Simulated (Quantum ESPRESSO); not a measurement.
# AuTe₂: crystal structure

Calaverite (AuTe₂) in the trigonal space group P3̄m1, with a = 4.162 Å and c = 5.077 Å. This is the relaxed structure, by PBEsol in Quantum ESPRESSO.

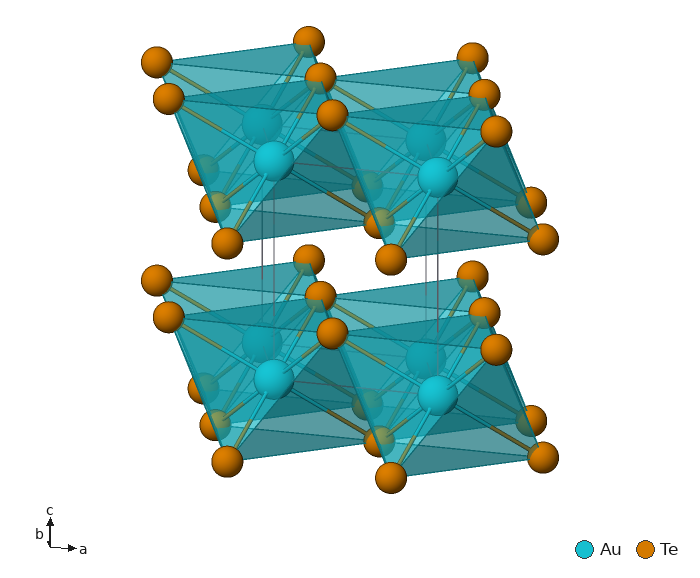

The Au atoms sit inside the shaded polyhedra. The frame is the conventional cell. Atoms beyond the cell are drawn where they complete the neighbours of those inside.

Around each Au lie six Te, at the corners of an octahedron, 2.82 Å away. The AuTe₆ octahedra share edges with one another. Each Te is bound to three Au. The bonds drawn link the atoms into layers; none run from one layer to the next.

With 1 formula unit in a cell of 76.2 Å³ the density is 9.86 g/cm³. The relaxed cell's volume is 5.1 % smaller than the measured one.

Measured cost: 6.2 min on 4 MPI ranks of Arm Neoverse V2, shared host (Quantum ESPRESSO's pw.x, cell relaxation, PBEsol, Te2Au, 3 atoms, k-mesh 9×9×7, cutoff 544.2 eV).

[This study's Quantum ESPRESSO runs used version 7.5.]
